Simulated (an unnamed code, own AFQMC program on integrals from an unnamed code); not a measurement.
# NH (singlet): quantum Monte Carlo beside coupled cluster, cc-pVTZ

Aim: compute NH (singlet) with auxiliary-field quantum Monte Carlo on the same integrals as coupled cluster, and set the energies side by side.

Method: cc-pVTZ, frozen cores; program: unnamed code, Gaussian basis, and an in-house AFQMC program on its integrals; all values are calculated.

To be run: PBE (unrestricted); r2SCAN (unrestricted); PBE0 (unrestricted); B3LYP (unrestricted); wB97M-V (unrestricted); B2PLYP (unrestricted); CCSD(T) on RHF; CCSDT(Q) on RHF; Phaseless AFQMC, CISD trial on RHF; Phaseless AFQMC, single-determinant trial on RHF; Free-projection AFQMC, CISD trial on RHF; Phaseless AFQMC, single-determinant trial on RHF; Phaseless AFQMC, CID trial on RHF; UHF; CCSD(T) on UHF; CCSDT(Q) on UHF; Phaseless AFQMC, CISD trial on UHF; Phaseless AFQMC, single-determinant trial on UHF; Free-projection AFQMC, CISD trial on UHF; Phaseless AFQMC, CID trial on UHF.

3 further runs of the same task are left out: 3 that didn't finish.

### Step 1. What is computed

The geometry is a PBE0/def2-TZVP stationary point (not a proven minimum).

2 atoms, charge 0, spin multiplicity 1.

Atoms are counted from 1 here; the program's logs count them from 0.

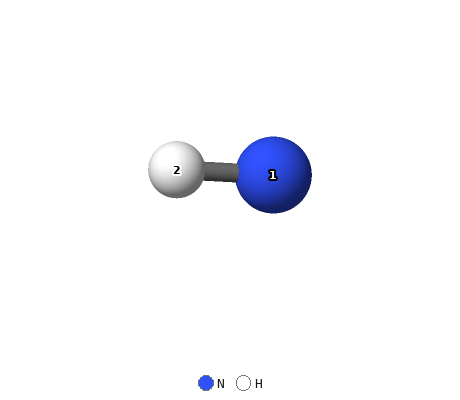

The geometry (nitrogen blue, hydrogen white); atoms are numbered from 1 in the order of the file.

### Step 2. PBE (unrestricted)

The input, in.yaml:

```yaml
crystal:
  periodic: [false, false, false]
  atoms:
    - {symbol: N, position_ang: [0.000000, 0.000000, 0.000000]}
    - {symbol: H, position_ang: [0.000000, 0.000000, 1.038535]}
basis:
  gaussian: {orbitals: cc-pVTZ}
magnetization: {spin_polarized: true, initial_magnetization: 0}
hamiltonian: {xc: {name: PBE}}
output: {orbitals: {seedname: orbitals}}
```

Launch:

```bash
> dft run in.yaml --threads 1 --pin off --events-out ev --progress --plain --max-ram 1843MiB
```

Log, shortened:

```text
Functional definition: PBE
  name "PBE"
  cite "Perdew, Burke & Ernzerhof, Phys. Rev. Lett. 77, 3865 (1996) doi:10.1103/PhysRevLett.77.3865"
  parent pbe
[...]
235 factors; their error is unknown
[...]
mean field -1500.65439317 eV, -55.1480317689 hartree, gradient 5.3e-6 eV, S^2 1.003494; 4 other end points of the search recorded, 0 dependent functions left out
reference -1500.65440746 eV, -55.1480322942 hartree; 4, 4 occupied and 40, 40 virtual orbitals, 235 factors
Total energy: -1500.65440746 eV, -55.1480322942 hartree
```

It took 1.4 s on 1 thread of Arm Neoverse V1, shared host.

From the report: ⟨S²⟩ of the determinant 1.003 (pure singlet: 0.00). The determinant is far from a pure spin state, so its energy mixes those of several spin states (harmless only where they are near-degenerate, as at dissociation).

### Step 3. r2SCAN (unrestricted)

Edit in.yaml of step 2 so:

```diff
@@ -8,3 +8,2 @@
 magnetization: {spin_polarized: true, initial_magnetization: 0}
-hamiltonian: {xc: {name: PBE}}
-output: {orbitals: {seedname: orbitals}}
+hamiltonian: {xc: {name: r2SCAN}}
```

Launched as before.

Log, shortened:

```text
Functional definition: r2SCAN
  name "r2SCAN"
  cite "Furness, Kaplan, Ning, Perdew & Sun, J. Phys. Chem. Lett. 11, 8208 (2020) doi:10.1021/acs.jpclett.0c02405"
  cite "Furness, Kaplan, Ning, Perdew & Sun, J. Phys. Chem. Lett. 11, 9248 (2020) doi:10.1021/acs.jpclett.0c03077"
  parent r2scan
[...]
235 factors; their error is unknown
[...]
mean field -1501.89559413 eV, -55.1936450628 hartree, gradient 5.9e-6 eV, S^2 1.006787; 4 other end points of the search recorded, 0 dependent functions left out
reference -1501.89559929 eV, -55.1936452524 hartree; 4, 4 occupied and 40, 40 virtual orbitals, 235 factors
Total energy: -1501.89559929 eV, -55.1936452524 hartree
```

Run time: 3.1 s. Hardware: 1 thread of Arm Neoverse V1, shared host.

From the report: ⟨S²⟩ of the determinant 1.007 (pure singlet: 0.00). The determinant is far from a pure spin state, so its energy mixes those of several spin states (harmless only where they are near-degenerate, as at dissociation).

### Step 4. PBE0 (unrestricted)

Edit in.yaml of step 3 so:

```diff
@@ -8,2 +8,3 @@
 magnetization: {spin_polarized: true, initial_magnetization: 0}
-hamiltonian: {xc: {name: r2SCAN}}
+hamiltonian: {xc: {name: PBE0}}
+output: {orbitals: {seedname: orbitals}}
```

Launched as before.

Log, shortened:

```text
Functional definition: PBE0
  name "PBE0"
  cite "Adamo & Barone, J. Chem. Phys. 110, 6158 (1999) doi:10.1063/1.478522"
  cite "Perdew, Burke & Ernzerhof, Phys. Rev. Lett. 77, 3865 (1996) doi:10.1103/PhysRevLett.77.3865"
  parent pbe
[...]
238 factors; their error is unknown
[...]
mean field -1500.84641362 eV, -55.1550883904 hartree, gradient 1.2e-5 eV, S^2 1.004676; 3 other end points of the search recorded, 0 dependent functions left out
reference -1500.84642458 eV, -55.1550887932 hartree; 4, 4 occupied and 40, 40 virtual orbitals, 238 factors
Total energy: -1500.84642458 eV, -55.1550887932 hartree
```

Wall time 0.93 s (1 thread of Arm Neoverse V1, shared host).

From the report: ⟨S²⟩ of the determinant 1.005 (pure singlet: 0.00). The determinant is far from a pure spin state, so its energy mixes those of several spin states (harmless only where they are near-degenerate, as at dissociation).

### Step 5. B3LYP (unrestricted)

Edit in.yaml of step 4 so:

```diff
@@ -8,3 +8,2 @@
 magnetization: {spin_polarized: true, initial_magnetization: 0}
-hamiltonian: {xc: {name: PBE0}}
-output: {orbitals: {seedname: orbitals}}
+hamiltonian: {xc: {name: B3LYP}}
```

Launched as before.

Log, shortened:

```text
Functional definition: B3LYP
  name "B3LYP"
  cite "Stephens, Devlin, Chabalowski & Frisch, J. Phys. Chem. 98, 11623 (1994) doi:10.1021/j100096a001"
  cite "Becke, Phys. Rev. A 38, 3098 (1988) doi:10.1103/PhysRevA.38.3098"
  cite "Lee, Yang & Parr, Phys. Rev. B 37, 785 (1988) doi:10.1103/PhysRevB.37.785"
  cite "Vosko, Wilk & Nusair, Can. J. Phys. 58, 1200 (1980) doi:10.1139/p80-159"
[...]
235 factors; their error is unknown
[...]
mean field -1502.68484651 eV, -55.2226495531 hartree, gradient 8.4e-5 eV, S^2 1.003600; 3 other end points of the search recorded, 0 dependent functions left out
reference -1502.68495252 eV, -55.2226534486 hartree; 4, 4 occupied and 40, 40 virtual orbitals, 235 factors
Total energy: -1502.68495252 eV, -55.2226534486 hartree
```

Run time: 0.99 s. Hardware: 1 thread of Arm Neoverse V1, shared host.

From the report: ⟨S²⟩ of the determinant 1.004 (pure singlet: 0.00). The determinant is far from a pure spin state, so its energy mixes those of several spin states (harmless only where they are near-degenerate, as at dissociation).

### Step 6. wB97M-V (unrestricted)

Edit in.yaml of step 5 so:

```diff
@@ -8,2 +8,3 @@
 magnetization: {spin_polarized: true, initial_magnetization: 0}
-hamiltonian: {xc: {name: B3LYP}}
+hamiltonian: {xc: {name: wB97M-V}}
+output: {orbitals: {seedname: orbitals}}
```

Same command.

Log, shortened:

```text
Functional definition: wB97M-V
  name "wB97M-V"
  cite "Mardirossian & Head-Gordon, J. Chem. Phys. 144, 214110 (2016) doi:10.1063/1.4952647"
  cite "Becke, J. Chem. Phys. 107, 8554 (1997) doi:10.1063/1.475007"
  cite "Vydrov & Van Voorhis, J. Chem. Phys. 133, 244103 (2010) doi:10.1063/1.3521275"
  # Of w^i u^j: cxij and so on, Table III.
[...]
  gx(w, u) = 1 - cx + cx01*u + cx10*w
[...]
      + integral(e_c_pw_mod_opposite_spin*gos(b97_w_opposite, b97_u_opposite)) + vv10(b, c)
235 factors; their error is unknown
48 factors; integrals over basis functions are off by at most 1.2e-4 eV
[...]
mean field -1501.78190756 eV, -55.1894671584 hartree, gradient 8.3e-6 eV, S^2 1.002235; 3 other end points of the search recorded, 0 dependent functions left out
reference -1501.78192652 eV, -55.1894678552 hartree; 4, 4 occupied and 40, 40 virtual orbitals, 235 factors
Total energy: -1501.78192652 eV, -55.1894678552 hartree
```

Run time: 3.2 s. Hardware: 1 thread of Arm Neoverse V1, shared host.

From the report: ⟨S²⟩ of the determinant 1.002 (pure singlet: 0.00). The determinant is far from a pure spin state, so its energy mixes those of several spin states (harmless only where they are near-degenerate, as at dissociation).

### Step 7. B2PLYP (unrestricted)

Edit in.yaml of step 6 so:

```diff
@@ -8,3 +8,3 @@
 magnetization: {spin_polarized: true, initial_magnetization: 0}
-hamiltonian: {xc: {name: wB97M-V}}
-output: {orbitals: {seedname: orbitals}}
+hamiltonian: {xc: {name: B2PLYP}}
+correlation: {electrons: outside_noble_gas}
```

Launched as before.

Log, shortened:

```text
Functional definition: B2PLYP
  name "B2PLYP"
  cite "Grimme, J. Chem. Phys. 124, 034108 (2006) doi:10.1063/1.2148954"
  cite "Becke, Phys. Rev. A 38, 3098 (1988) doi:10.1103/PhysRevA.38.3098"
  cite "Lee, Yang & Parr, Phys. Rev. B 37, 785 (1988) doi:10.1103/PhysRevB.37.785"
[...]
257 factors; integrals over basis functions are off by at most 1.0e-3 eV
[...]
mean field -1500.22088420 eV, -55.1321006080 hartree, gradient 1.9e-6 eV, S^2 1.005917; 4 other end points of the search recorded, 0 dependent functions left out
1 core orbitals not correlated: weight in the atoms' cores, before any rotation towards them, 1.000 or more for the frozen orbitals, at most 0.000 for the correlated occupied ones
reference -1500.22095220 eV, -55.1321031071 hartree; 3, 3 occupied and 40, 40 virtual orbitals, 257 factors
second order -4.47849184 eV of doubles, -0.00000000 eV of singles
Total energy: -1501.43014500 eV, -55.1765401227 hartree
```

Run time: 1 s. Hardware: 1 thread of Arm Neoverse V1, shared host.

From the report: ⟨S²⟩ of the determinant 1.006 (pure singlet: 0.00). The determinant is far from a pure spin state, so its energy mixes those of several spin states (harmless only where they are near-degenerate, as at dissociation).

### Step 8. CCSD(T) on RHF

The input, in.yaml:

```yaml
crystal:
  periodic: [false, false, false]
  atoms:
    - {symbol: N, position_ang: [0.000000, 0.000000, 0.000000]}
    - {symbol: H, position_ang: [0.000000, 0.000000, 1.038535]}
basis:
  gaussian: {orbitals: cc-pVTZ}
magnetization: {spin_polarized: false}
correlation: {method: ccsd_t, electrons: outside_noble_gas, hamiltonian_folder: ham}
```

Launched as before.

Log, shortened:

```text
Functional definition: HF
  name "HF"
  cite "Fock, Z. Phys. 61, 126 (1930) doi:10.1007/BF01340294"
  parent pbe
[...]
257 factors; integrals over basis functions are off by at most 1.0e-3 eV
[...]
mean field -1493.20476542 eV, -54.8742629985 hartree, gradient 2.4e-6 eV, S^2 0.000000; 2 other end points of the search recorded, 0 dependent functions left out; unrestricted orbitals would lower it
[...]
reference -1493.20476542 eV, -54.8742629985 hartree; 3, 3 occupied and 40, 40 virtual orbitals, 257 factors
second order -4.28472100 eV of doubles, -0.00000000 eV of singles
cycle   1  -4.73499500 eV  change   -4.5e-1 eV  update   4.8e-2
[...]
cycle  12  -5.07750642 eV  change   -1.8e-6 eV  update   2.2e-6
perturbative correction -0.23844325 eV, -0.0087626279 hartree
Total energy: -1498.52071509 eV, -55.0696205456 hartree
```

Wall time 0.39 s (1 thread of Arm Neoverse V1, shared host).

From the report: correlation -5.3159 eV; T1 0.007; largest double amplitude 0.28.

This run also writes the integrals to the folder ham.

### Step 9. CCSDT(Q) on RHF

Edit in.yaml of step 8 so:

```diff
@@ -8,2 +8,2 @@
 magnetization: {spin_polarized: false}
-correlation: {method: ccsd_t, electrons: outside_noble_gas, hamiltonian_folder: ham}
+correlation: {method: ccsdt_q, electrons: outside_noble_gas}
```

Same command.

Log, shortened:

```text
Functional definition: HF
  name "HF"
  cite "Fock, Z. Phys. 61, 126 (1930) doi:10.1007/BF01340294"
  parent pbe
[...]
489 factors; integrals over basis functions are off by at most 1.7e-7 eV
[...]
mean field -1493.20476569 eV, -54.8742630087 hartree, gradient 2.5e-6 eV, S^2 0.000000; 2 other end points of the search recorded, 0 dependent functions left out; unrestricted orbitals would lower it
unrestricted determinant -1495.26967508 eV, -54.9501470289 hartree, S^2 1.0106
[...]
reference -1493.20476569 eV, -54.8742630087 hartree; 3, 3 occupied and 40, 40 virtual orbitals, 489 factors
second order -4.28474663 eV of doubles, -0.00000000 eV of singles
cycle   1  -4.73500216 eV  change   -4.5e-1 eV  update   5.3e-2
[...]
cycle  21  -5.57522884 eV  change    4.0e-7 eV  update   1.2e-7
perturbative correction -0.03955567 eV, -0.0014536440 hartree
WARN: these amplitudes may be one of several solutions (largest doubles amplitude 0.92, level shift 0.00 eV)
Total energy: -1498.81955020 eV, -55.0806025334 hartree
```

Run time: 3.6 s. Hardware: 1 thread of Arm Neoverse V1, shared host.

From the report: correlation -5.6148 eV; T1 0.008; largest double amplitude 0.92. The report flags that the cluster equations may have other roots.

### Step 10. Phaseless AFQMC, CISD trial on RHF

It reads the integrals that the CCSD(T) run on this determinant wrote.

Launch:

```bash
> afqmc ham --method phaseless --trial cisd --walkers 60 --populations 1 --least-time 40 --time-step 0.005 --steps-per-block 50 --equilibration-blocks 28 --max-blocks 300 --target-error 0.00029 --factor-cut 1e-05 --seed 2744 --release-times 0.24,0.51,0.99,1.62,2.4 --release-step 0.03 --release-every 4 --taylor-order 6
```

Log:

```text
orbitals 43  electrons 3 3  factors 257 of 257
reference energy -54.87426300 Eh
CCSD correlation -0.18659494 Eh in 13 cycles, weight of the determinant in the CISD state 0.8682
energy of the start -55.060858 Eh
 block  time / (1/Eh)  mean weight  energy / Eh
     1     0.250  1.0018  -55.060615
     2     0.500  0.9985  -55.062337
     3     0.750  1.0000  -55.062283
     4     1.000  1.0027  -55.067140
     5     1.250  1.0003  -55.066510
     6     1.500  1.0025  -55.062647
     7     1.750  0.9994  -55.062078
     8     2.000  1.0018  -55.061864
     9     2.250  1.0003  -55.063053
    10     2.500  0.9963  -55.062149
    17     4.250  1.0015  -55.066923
    25     6.250  1.0023  -55.065548
    33     8.250  1.0016  -55.067159
    41    10.250  1.0000  -55.087626
    49    12.250  1.0011  -55.069761
    57    14.250  0.9953  -55.076292
    65    16.250  0.9979  -55.082756
    73    18.250  1.0028  -55.072301
    81    20.250  1.0019  -55.070607
    89    22.250  0.9993  -55.060267
    97    24.250  1.0017  -55.071399
   105    26.250  1.0002  -55.077908
   113    28.250  1.0017  -55.071083
   121    30.250  1.0007  -55.069986
   129    32.250  1.0018  -55.075167
   137    34.250  0.9992  -55.068812
   145    36.250  1.0013  -55.072772
   153    38.250  1.0018  -55.087428
   161    40.250  0.9994  -55.067801
   169    42.250  1.0022  -55.078838
   177    44.250  0.9990  -55.081765
   185    46.250  0.9995  -55.074570
   193    48.250  1.0006  -55.061244
   201    50.250  0.9991  -55.065970
   209    52.250  0.9949  -55.072549
   217    54.250  1.0011  -55.071672
   225    56.250  0.9988  -55.075896
   233    58.250  0.9977  -55.073563
   241    60.250  1.0025  -55.078339
   249    62.250  0.9990  -55.076410
   257    64.250  1.0003  -55.087563
   265    66.250  1.0007  -55.069000
   273    68.250  1.0015  -55.077440
   281    70.250  0.9998  -55.083334
   289    72.250  1.0015  -55.089522
   297    74.250  1.0017  -55.078125
   305    76.250  0.9986  -55.072571
   313    78.250  1.0004  -55.072858
   321    80.250  0.9996  -55.078321
blocks merged  error / Eh  count
     1  0.000365  300
     2  0.000441  150
     4  0.000521  75
     8  0.000618  37
    16  0.000774  18
    32  0.000925  9
released: time / (1/Eh)  energy / Eh  error  mean overlap
  0.24  -55.074660  0.001020  1.0110
  0.51  -55.075919  0.001097  1.0075
  0.99  -55.073269  0.001069  1.0285
  1.62  -55.074234  0.001354  1.0197
  2.40  -55.075267  0.001710  0.9638
energy -55.074508 +/- 0.000774 Eh
```

Energy -1498.6537 ± 0.0211 eV. The run doesn't count as converged. Caveats: constraint bias not in the error; error not settled; error above the target.

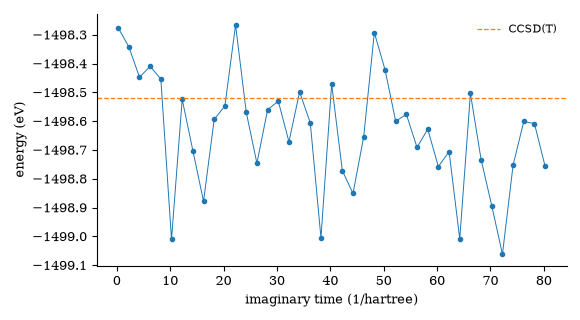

Block energies along the walk.

### Step 11. Phaseless AFQMC, single-determinant trial on RHF

It reads the integrals that the CCSD(T) run on this determinant wrote.

Launch:

```bash
> afqmc ham --method phaseless --trial hf --walkers 120 --populations 1 --least-time 40 --time-step 0.005 --steps-per-block 20 --equilibration-blocks 112 --max-blocks 600 --target-error 0.00087 --factor-cut 1e-05 --seed 4278 --taylor-order 6
```

Log:

```text
orbitals 43  electrons 3 3  factors 257 of 257
reference energy -54.87426300 Eh
CCSD correlation -0.18659494 Eh in 13 cycles, weight of the determinant in the CISD state 0.8682
energy of the start -54.874263 Eh
 block  time / (1/Eh)  mean weight  energy / Eh
     1     0.100  1.0005  -54.931541
     2     0.200  1.0011  -54.967694
     3     0.300  1.0018  -54.999949
     4     0.400  1.0003  -55.006364
     5     0.500  1.0026  -55.041759
     6     0.600  0.9994  -55.046221
     7     0.700  0.9988  -55.055092
     8     0.800  0.9984  -55.045470
     9     0.900  1.0004  -55.043601
    10     1.000  0.9995  -55.051242
    18     1.800  0.9997  -55.068740
    35     3.500  1.0004  -55.059367
    52     5.200  0.9987  -55.062204
    69     6.900  0.9967  -55.070109
    86     8.600  1.0005  -55.082016
   103    10.300  0.9983  -55.051938
   120    12.000  1.0014  -55.085515
   137    13.700  1.0016  -55.063349
   154    15.400  0.9996  -55.030471
   171    17.100  1.0031  -55.069166
   188    18.800  0.9992  -55.083903
   205    20.500  1.0012  -55.045054
   222    22.200  0.9974  -55.071957
   239    23.900  0.9986  -55.049269
   256    25.600  1.0034  -55.063762
   273    27.300  1.0016  -55.043869
   290    29.000  1.0001  -55.050538
   307    30.700  1.0007  -55.026272
   324    32.400  0.9990  -55.063219
   341    34.100  1.0007  -55.058769
   358    35.800  1.0012  -55.061829
   375    37.500  1.0015  -55.091793
   392    39.200  0.9987  -55.085083
   409    40.900  0.9996  -55.081559
   426    42.600  1.0005  -55.042390
   443    44.300  0.9996  -55.077601
   460    46.000  0.9985  -55.035319
   477    47.700  0.9995  -55.039520
   494    49.400  0.9990  -55.048312
   511    51.100  1.0019  -55.079945
   528    52.800  0.9976  -55.053091
   545    54.500  1.0003  -55.069015
   562    56.200  1.0020  -55.079372
   579    57.900  1.0000  -55.079052
   596    59.600  0.9970  -55.060921
   613    61.300  0.9996  -55.062466
   630    63.000  0.9980  -55.053198
   647    64.700  0.9999  -55.081774
   664    66.400  1.0006  -55.077399
   681    68.100  0.9999  -55.070683
   698    69.800  1.0010  -55.085330
blocks merged  error / Eh  count
     1  0.000750  600
     2  0.000977  300
     4  0.001222  150
     8  0.001453  75
    16  0.001654  37
    32  0.002138  18
    64  0.002046  9
energy -55.068156 +/- 0.002138 Eh
```

Energy -1498.4809 ± 0.0582 eV. The run doesn't count as converged. Caveats: constraint bias not in the error; error not settled; error above the target.

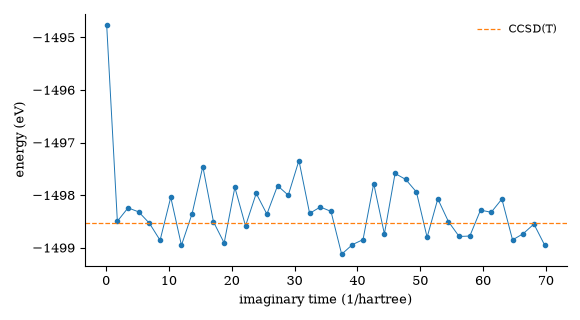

Block energies along the walk.

### Step 12. Free-projection AFQMC, CISD trial on RHF

It reads the integrals that the CCSD(T) run on this determinant wrote.

Launch:

```bash
> afqmc ham --method free --trial cisd --walkers 60 --time-step 0.03 --max-blocks 80 --target-error 0.00029 --factor-cut 1e-05 --seed 4806 --times 0,0.3,0.6,1.2,1.8,2.4,3.6,4.8,6 --taylor-order 8
```

Log:

```text
orbitals 43  electrons 3 3  factors 257 of 257
reference energy -54.87426300 Eh
CCSD correlation -0.18659494 Eh in 13 cycles, weight of the determinant in the CISD state 0.8682
repeat  energy at the last time / Eh  error
    10  -55.071783  0.004309
    20  -55.078032  0.006374
    30  -55.074898  0.005256
    40  -55.073239  0.004151
    50  -55.074461  0.003624
    60  -55.072104  0.003739
    70  -55.072652  0.003435
    80  -55.072925  0.003118
time / (1/Eh)  energy / Eh  error  mean overlap
  0.00  -55.060697  0.000171  1.1499
  0.30  -55.067809  0.000254  1.1560
  0.60  -55.069455  0.000301  1.1563
  1.20  -55.070513  0.000355  1.1515
  1.80  -55.070622  0.000362  1.1666
  2.40  -55.071682  0.000475  1.1667
  3.60  -55.071259  0.000957  1.1786
  4.80  -55.072999  0.001518  1.2062
  6.00  -55.072925  0.003118  1.1786
energy -55.072925 +/- 0.003118 Eh
```

Energy -1498.6106 ± 0.0848 eV. The run doesn't count as converged. Caveats: remainder of the start not in the error; error above the target.

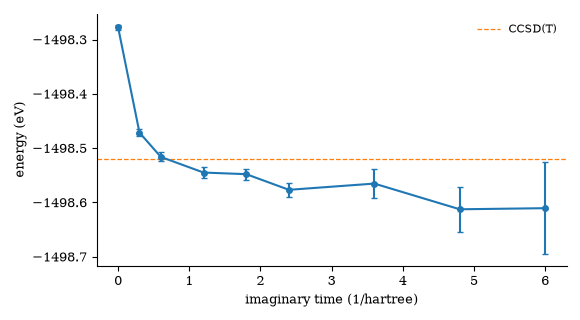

Energy against projection time, with error bars.

(Part 1 of 2 ends here.)
